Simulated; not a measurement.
Single-point calculation, with input and output: C6H8

- system: C6H8, SMILES CC=C=C=CC
- method: RKS revPBE-D4/def2-TZVPP

The geometry comes from this level: PBE0-D4/def2-TZVP.

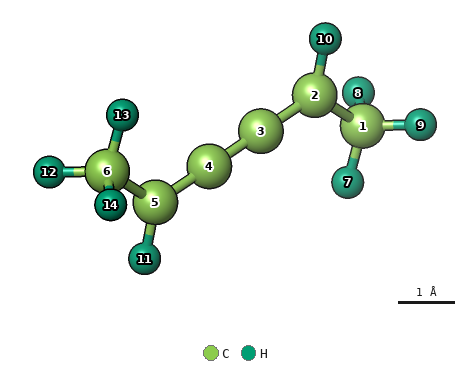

Fig. 1: The structure (ball-and-stick view, seen at a tilt; atoms are numbered from 1 in the order of the input). Bond lengths as drawn: C–C 1.26 to 1.49 Å and C–H 1.09 Å.

## Input
```yaml
crystal:
  periodic: [false, false, false]
  atoms:
    - {symbol: C, position_ang: [0.644842, -2.952805, 0.412420]}
    - {symbol: C, position_ang: [1.112216, -1.596375, -0.000272]}
    - {symbol: C, position_ang: [0.366025, -0.515241, 0.001876]}
    - {symbol: C, position_ang: [-0.363429, 0.517031, 0.006656]}
    - {symbol: C, position_ang: [-1.110927, 1.597270, 0.004568]}
    - {symbol: C, position_ang: [-0.645486, 2.952391, -0.414505]}
    - {symbol: H, position_ang: [-0.399262, -2.935409, 0.723686]}
    - {symbol: H, position_ang: [0.751278, -3.665855, -0.411564]}
    - {symbol: H, position_ang: [1.249712, -3.335264, 1.240940]}
    - {symbol: H, position_ang: [2.147035, -1.507208, -0.326984]}
    - {symbol: H, position_ang: [-2.146517, 1.507536, 0.328671]}
    - {symbol: H, position_ang: [-1.244736, 3.325584, -1.251360]}
    - {symbol: H, position_ang: [0.401270, 2.936766, -0.716809]}
    - {symbol: H, position_ang: [-0.762024, 3.671588, 0.402654]}
basis:
  gaussian: {orbitals: def2-TZVPP}
hamiltonian: {xc: {name: revPBE}, dispersion: d4}
output: {orbitals: {seedname: orbitals}}
```

Hardware: 4 threads of Arm Neoverse V1, 23 GiB of memory available, shared host.

Run as:
```bash
dft run in.yaml --threads 4 --pin off --events-out ev --progress --plain --max-ram 10444MiB
```

## Output
```
Functional definition: revPBE
  name "revPBE"
  cite "Zhang & Yang, Phys. Rev. Lett. 80, 890 (1998) doi:10.1103/PhysRevLett.80.890"
  cite "Perdew, Burke & Ernzerhof, Phys. Rev. Lett. 77, 3865 (1996) doi:10.1103/PhysRevLett.77.3865"
  parameter kappa = 1.245
  parameter beta = 0.06672455060314922
  exchange = pbe_x(kappa = kappa, mu = beta*pi^2/3)
  correlation = pbe_c(beta = beta)
1552 factors; their error is unknown
mean field evaluation 1: about -6334.0171 eV, gradient 8.2e1 eV
mean field evaluation 2: about -6318.8146 eV, gradient 1.1e2 eV
mean field evaluation 4: about -6350.8735 eV, gradient 3.1e0 eV
mean field evaluation 8: about -6350.8990 eV, gradient 2.1e-1 eV
mean field evaluation 16: about -6350.8599 eV, gradient 6.6e-4 eV
mean field -6350.85992794 eV, -233.3897975844 hartree, gradient 2.8e-5 eV, S^2 0.000000; 0 other end points of the search recorded, 0 dependent functions left out
reference -6350.85999494 eV, -233.3898000465 hartree; 22, 22 occupied and 276, 276 virtual orbitals, 1552 factors
Total energy: -6351.69814328 eV, -233.4206014300 hartree
```

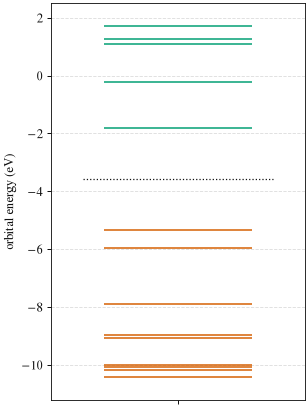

Fig. 2: Orbital energies near the frontier; the dotted line parts filled from empty levels, and levels within 0.02 eV of each other stand side by side. Highest filled −5.33 eV, lowest empty −1.83 eV, 3.50 eV apart.

## Results in brief

```csv
quantity,value
outcome,converged
total energy,−6351.6981 eV
mean-field energy,−6350.8600 eV
dispersion energy,−0.8381 eV
SCF solution under orbital rotations,stable
HOMO,−5.33 eV
LUMO,−1.83 eV
wall time,2.5 s (CPU time 9.1 s)
peak memory,0.36 GiB
```
